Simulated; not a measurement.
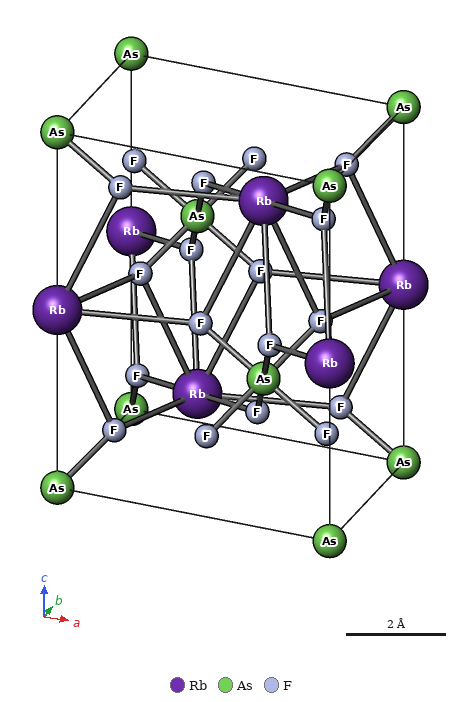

**Figure 1.** The structure (ball-and-stick view of the cell 3 times as large as that of the calculation, set on its symmetry axes, seen slightly off an axis).

## RbAsF₆: single-point calculation

- system: RbAsF₆ (8 atoms in the cell)
- method: DFT r2SCAN, scalar-relativistic, plane waves, PAW, no spin polarisation

The structure derives from a Materials Project entry. Figures and captions count atoms from 1; the log counts them from 0 in places.

### Input file
```yaml
crystal:
  lattice:
    - [3.7174588025, 2.1462758403, 2.4758804286]
    - [-3.7174588025, 2.1462758403, 2.4758804286]
    - [0.0, -4.2925516806, 2.4758804286]
  atoms:
    - { symbol: Rb, position: [0.5, 0.5, 0.5] }
    - { symbol: As, position: [0.0, 0.0, 0.0] }
    - { symbol: F, position: [0.0774148, 0.71201214, 0.79961164] }
    - { symbol: F, position: [0.79961164, 0.0774148, 0.71201214] }
    - { symbol: F, position: [0.28798786, 0.20038836, 0.9225852] }
    - { symbol: F, position: [0.20038836, 0.9225852, 0.28798786] }
    - { symbol: F, position: [0.9225852, 0.28798786, 0.20038836] }
    - { symbol: F, position: [0.71201214, 0.79961164, 0.0774148] }
basis:
  ecutwfc: 500
  fft_grid_basis: typed
kpoints:
  mp_grid: { grid: [6, 6, 6] }
hamiltonian:
  xc: r2scan
  pseudopotentials: { kind: paw }
scf:
  occupations: { method: gaussian, width: 0.05 }
  n_extra_bands: 8
output:
  forces: true
  stress: false
  eigenvalues: true
  bader: false
  write_density: false
  volumetric_format: npy
  band_densities:
    - { e_range: [-3.87, -3.26] }
    - { e_range: [3.26, 3.87] }
    - { e_range: [3.24, 4.25] }
    - { e_range: [-5.85, -3.24] }
    - { e_range: [-7.86, -7.42] }
    - { e_range: [-9.26, -8.86] }
  dos:
    e_range: [-30, 8]
    de: 0.02
    method: { smearing: { sigma: 0.03, scheme: gaussian } }
    projected: { site_lists: { As: [As], F: [F], Rb: [Rb] } }
checkpoint:
  read: start.run
  write: ck
  compress: false
  write_wavefunctions: false
  write_every: 100000
```

Machine: 2 threads of Arm Neoverse N1, 98 GiB of memory available, shared host.

Launch command:
```bash
dft run input.yaml --threads 2 --pin off --max-ram 4096MiB --backend cpu --events-out ev --progress --plain --runs-dir out
```

### Output
```
scf.n_extra_bands = 8 over 33 filled bands (N_el = 66.0): the run solves 41 bands
Engine: dft, aarch64-unknown-linux-gnu
Pseudopotentials: kind: paw
Pseudopotential: Rb, paw, valence charge 9, recommended cutoff 500 eV (meta_gga), Rb.paw
Pseudopotential: As, paw, valence charge 15, recommended cutoff 500 eV (meta_gga), As.paw
Pseudopotential: F, paw, valence charge 7, recommended cutoff 500 eV (meta_gga), F.paw
Functional definition: r2SCAN
  parameter k0 = 0.174
  parameter k1 = 0.065
  parameter a1 = 4.9479
  exchange = r2scan_x(k0 = k0, k1 = k1, a1 = a1)
  correlation = r2scan_c
Crystal: 8 atoms, lattice volume = 118.526 Å³
Basis set: ecut = 500 eV, 2985 PW (Γ), exchange–correlation on 160×160×160 points (64 copies of the dense FFT grid, shifted against one another)
Bands: 41, of which v1, the nominal top of the filled ones, is band 33 counted from 1 (32 counted from 0)
Symmetry: 6 space group operations
Space group: R-3 (ITA 148), of the structure as read, at distance tolerance 4.9e-5 Å
k-points: 40 of 216
Non-local potential: Rb, projectors of the file, l = 0: 3, l = 1: 2, l = 2: 2
Non-local potential: As, projectors of the file, l = 0: 2, l = 1: 2, l = 2: 3, l = 3: 1
Non-local potential: F, projectors of the file, l = 0: 2, l = 1: 2, l = 2: 1
PAW form: soft (Blöchl's): semilocal exchange-correlation on the pseudo side does not see the compensation charge
PAW frozen core: Rb, regenerated for the run's functional (the file was generated under x = pbe(κ = 0.804, μ = 0.2195149727645171), c = pbe(β = 0.06672455060314922))
PAW frozen core: As, regenerated for the run's functional (the file was generated under x = pbe(κ = 0.804, μ = 0.2195149727645171), c = pbe(β = 0.06672455060314922))
PAW frozen core: F, regenerated for the run's functional (the file was generated under x = pbe(κ = 0.804, μ = 0.2195149727645171), c = pbe(β = 0.06672455060314922))
PAW one-centre angular grid: Rb, 302 points (default); XC on 160 Gauss nodes
PAW one-centre angular grid: As, 590 points (default); XC on 160 Gauss nodes
PAW one-centre angular grid: F, 302 points (default); XC on 160 Gauss nodes
Initial density: read from a saved state, or passed on in memory by an earlier SCF of this step, an earlier step, the calling program or the single point that the run made first
Stability of the state it starts from, as read at its close in the unpolarized treatment: not read negative (Ritz values of 1 − χ₀K, real part plus size of imaginary part, from 0.96 to 2.0, by its mixing steps under the symmetry group of the SCF that read it)
Initial wavefunctions: pseudopotential atomic-orbital guess
Functional: x = r2scan, c = r2scan; τ floored in thin density (d = 2e-4 eV/Å³)
iter 1 solved again at ethr=1.85e-8 eV; its pass at ethr=3.10e-3 eV (dr2=1.22e-5 eV) is discarded
SCF iter   1: F=—  HF=-13004.941524 eV  |F-HF|=—  |Δ(HF+E_count)|=         —  Δρ=6.75e-6  dr2=5.28e-8  dr2_τ=4.31e-9  ethr=1.85e-8  ⟨swp⟩=3.7  Hψ=12382  notcnv=0
preconditioner: auto → Resta (q_TF=auto, 2.475 Å⁻¹)  ε∞=2.7  [insulator: Δε(μ)=6.541 eV  Ē_g=19.716 eV  σ=0.050 eV  W_gap=1.00  n_scr=24 (ndim 8)  ℏωp=25.5 eV  f_vac=0.193  D(μ)=0.00/eV (n_scr^D=0)  ε∞_Penn≈2.7]
SCF iter   2: F=-13004.941524 eV  HF=-13004.941524 eV  |F-HF|=1.05e-8  |Δ(HF+E_count)|=   4.42e-9  Δρ=3.27e-6  dr2=8.69e-9  dr2_τ=1.55e-9  ethr=7.99e-11  ⟨swp⟩=7.9  Hψ=7730  notcnv=0
SCF 1 converged in 2 iterations: F = -13004.941524 eV  dr2 = 8.69e-9
  greatest PAW one-centre occupation: 1.000 electrons in one spin orbital (limit 2), on the As atom at site 1 (counted from 0), in its partial waves of l = 2
SCF converged after 2 iterations
Free energy (F): -13004.941524 eV
Harris-Foulkes:  -13004.941524 eV  (|F-HF|=1.05e-8)
Internal energy: -13004.941524 eV  (E = F + TS)
E sigma→0 (E₀):  -13004.941524 eV
Fermi energy:    3.435425 eV
--- Per-component energies (eV) ---
  E_band       = -761.393729
  E_kinetic    = 1545.936933
  E_local      = -7513.403360  (includes V_loc(G=0)·N_el)
  E_nonlocal   = -52.105239
  E_hartree    = 3187.395170
  E_xc         = -671.485287
  E_vxc        = -930.158624  (∫ρ·V_xc dr)
  E_paw        = -5711.296424  (= ΣΔE_a)
  E_vpaw       = -251.268441  (= ΣTr[D̂ρ^β])
  E_aug_tail   = 0.006340  (compensation charges beyond the density's cutoff)
  E_vtau       = 64.811253  (kinetic-family band-sum trace: ∫τ·v_τ [+ j·A + Jᵃ·Aᵃ] dr)
  E_ewald      = -3788.196974
  E_core_change = -1.792684  (= ΣΔE_core)
  E_smearing   = -0.000000  (= −TS)
  E_closure    = -0.000000  (closes the sum)
  Σ components = -13004.941524   (vs F -13004.941524, Δ=0.00e0)
--- Forces (eV/Å), atoms counted from 1 ---
  atom   1  Rb     0.00000000     0.00000000    -0.00000000
  atom   2  As     0.00000000     0.00000000     0.00000000
  atom   3  F     -0.13406104    -0.04877962     0.08788917
  atom   4  F      0.10927491    -0.09171045     0.08788917
  atom   5  F     -0.02478613    -0.14049007    -0.08788917
  atom   6  F     -0.10927491     0.09171045    -0.08788917
  atom   7  F      0.13406104     0.04877962    -0.08788917
  atom   8  F      0.02478613     0.14049007     0.08788917
  max |Σ_I F_I| component: 2.78e-17 eV/Å
--- Band table (eV; the first three rows and the last of 40) ---
  k-point 0: bands = ["-35.5042", "-35.5042", "-35.3147", "-35.3110", "-35.3110", "-23.3041", "-21.9486", "-21.7199", "-21.6924", "-21.6924", "-20.8911", "-20.8911", "-8.1890", "-5.6538", "-5.6538", "-5.6131", "-4.2333", "-4.1343", "-4.1343", "-2.3875", "-2.3875", "-2.0079", "-1.5613", "-1.5613", "-0.8496", "-0.8163", "-0.8163", "-0.6163", "-0.3572", "-0.3572", "-0.1696", "-0.1696", "0.1647", "6.7061", "11.3457", "12.8232", "12.8232", "13.4618", "13.4618", "13.8398", "14.4936"]
  k-point 1: bands = ["-35.5042", "-35.5042", "-35.3147", "-35.3110", "-35.3110", "-23.2844", "-21.9959", "-21.7070", "-21.6907", "-21.6817", "-20.8963", "-20.8885", "-8.1821", "-5.6397", "-5.6341", "-5.6037", "-4.2637", "-4.1819", "-4.1587", "-2.3698", "-2.2853", "-1.9786", "-1.5723", "-1.5313", "-0.8732", "-0.8358", "-0.7910", "-0.6845", "-0.4858", "-0.3644", "-0.1443", "-0.1042", "0.1543", "6.8893", "11.3435", "12.5381", "12.7254", "13.3721", "13.6253", "13.8652", "14.5461"]
  k-point 2: bands = ["-35.5042", "-35.5042", "-35.3147", "-35.3110", "-35.3110", "-23.2421", "-22.0808", "-21.7046", "-21.6791", "-21.6569", "-20.9073", "-20.8837", "-8.1693", "-5.6598", "-5.6085", "-5.5104", "-4.3439", "-4.2601", "-4.2008", "-2.3565", "-2.0589", "-1.9068", "-1.5462", "-1.4714", "-1.0049", "-0.9580", "-0.8150", "-0.7295", "-0.6104", "-0.3761", "-0.1117", "-0.0050", "0.1313", "7.2683", "11.2429", "12.1516", "12.8057", "13.1537", "13.6799", "14.1255", "14.6677"]
  k-point 39: bands = ["-35.5043", "-35.5043", "-35.3147", "-35.3109", "-35.3109", "-23.1338", "-21.9882", "-21.7905", "-21.7063", "-21.7063", "-20.9433", "-20.9433", "-8.0147", "-5.7622", "-5.6267", "-5.6267", "-4.3446", "-4.1132", "-4.1132", "-2.0574", "-1.8644", "-1.8644", "-1.4403", "-1.4403", "-1.2531", "-1.2531", "-1.0321", "-0.6654", "-0.6654", "-0.4622", "-0.1000", "0.0569", "0.0569", "7.6198", "12.3895", "12.4781", "12.4781", "14.3437", "14.3437", "14.3689", "14.5510"]
--- Band densities, each state counted as filled ---
  window                                       electrons  max residual (eV)  cut levels
  e_range: [-3.87, -3.26]                       6.212963             2.3e-6           0
  e_range: [3.26, 3.87]                         0.416667             4.6e-4           0
  e_range: [3.24, 4.25]                         2.000000             5.0e-4           0
  e_range: [-5.85, -3.24]                      28.000000             2.3e-6           0
  e_range: [-7.86, -7.42]                       6.000000             1.7e-6           0
  e_range: [-9.26, -8.86]                       6.000000             6.2e-7           0
```

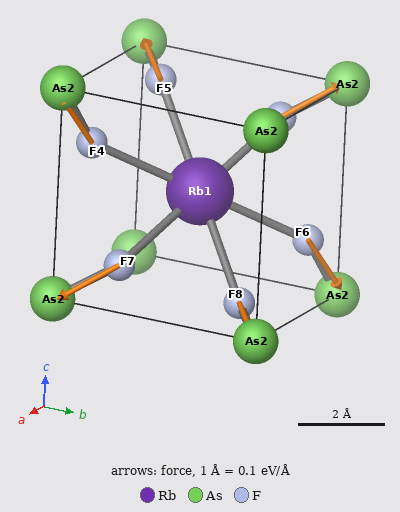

**Figure 2.** Forces on the atoms as orange arrows (ball-and-stick view of the cell of the calculation, seen slightly off an axis; atoms are numbered from 1 in the order of the input). The largest act on all 6 F atoms (0.17 eV/Å). The geometry is not a stationary point of this energy.

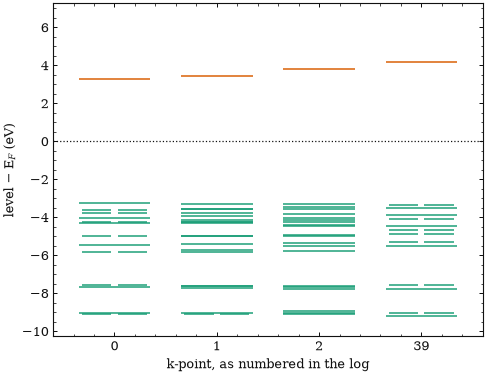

**Figure 3.** Kohn–Sham levels near the Fermi level (dotted) at the few k-points that the log prints; levels within 0.02 eV of each other stand side by side. Among these points the highest filled and lowest empty levels are 6.54 eV apart, which is the gap on the mesh.

### Key numbers

| quantity | value |
| --- | --- |
| outcome | converged |
| space group (tolerance 0.01 Å) | R-3 (148) |
| electrons treated | 66 |
| free energy | −13004.9415 eV |
| Fermi energy | 3.435 eV |
| gap on the k-point mesh | 6.54 eV |
| largest force (length of the vector) | 0.168 eV/Å |
| wall time | 20 s (CPU time 38 s) |
| peak memory | 0.73 GiB |
